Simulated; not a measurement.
# Mode Grüneisen parameters of AlP

AlP, cubic, space group F4̄3m (No. 216); a = 5.450 Å. Phonons computed with PBE+D3(BJ) in Quantum ESPRESSO and phonopy by finite displacements in a 3 × 3 × 3 supercell (a plane-wave cutoff of 544 eV and 6 × 6 × 6 k-points for the unit cell).

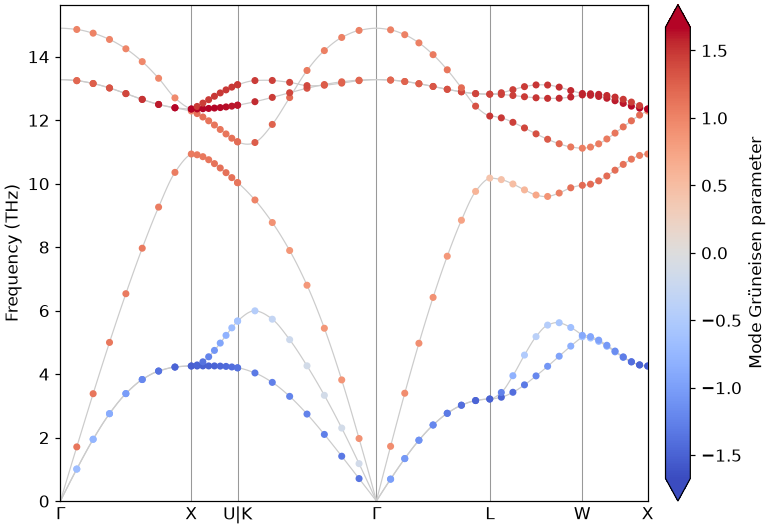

The Grüneisen parameter of a mode, −d ln ω / d ln V, tells how its frequency responds to a change of volume; here it comes from phonons at 98.5 and 101.5 % of the volume. Apart from Γ itself it runs on this path from −1.52 (at X, 4.25 THz) to 1.68 (at X, 12.35 THz). 33 % of the points are negative: these modes stiffen as the crystal expands, and where they dominate, at low temperature, they can make it contract on heating.

Measured cost of this study's runs, whether or not they are used above (PBE+D3(BJ), AlP, cutoff 40 Ry), on shared hosts:

| program | run | atoms | k-mesh | supercell | hardware | runs | wall time |
| --- | --- | --- | --- | --- | --- | --- | --- |
| Quantum ESPRESSO's pw.x | SCF | 2 | 6×6×6 | – | 4 MPI ranks of Arm Neoverse V2 | 1 | 1.6 s |
| Quantum ESPRESSO's pw.x | cell relaxation | 2 | 8×8×8 | – | 4 MPI ranks of Arm Neoverse V2 | 1 | 6 s |
| Quantum ESPRESSO's pw.x | SCF | 2 | 8×8×8 | – | 4 MPI ranks of Arm Neoverse V2 | 6 | 2.3 to 2.5 s each |
| Quantum ESPRESSO's ph.x | phonons by linear response | 2 | 8×8×8 | – | 4 MPI ranks of Arm Neoverse V2 | 6 | 24 to 25 s each |
| Quantum ESPRESSO's pw.x | SCF | 54 in the unit cell | 2×2×2 | 3×3×3 | 2 MPI ranks of Arm Neoverse V2 | 7 | 14 to 17 min each |
| Quantum ESPRESSO's d3hess.x | Hessian of the dispersion term | 2 | 8×8×8 | – | 1 thread of Arm Neoverse V2 | 4 | 1.5 to 1.6 s each |

Each time is that of one step. Some steps read the files of earlier runs, which need not all be listed here.

[This study's Quantum ESPRESSO runs used version 7.5.]
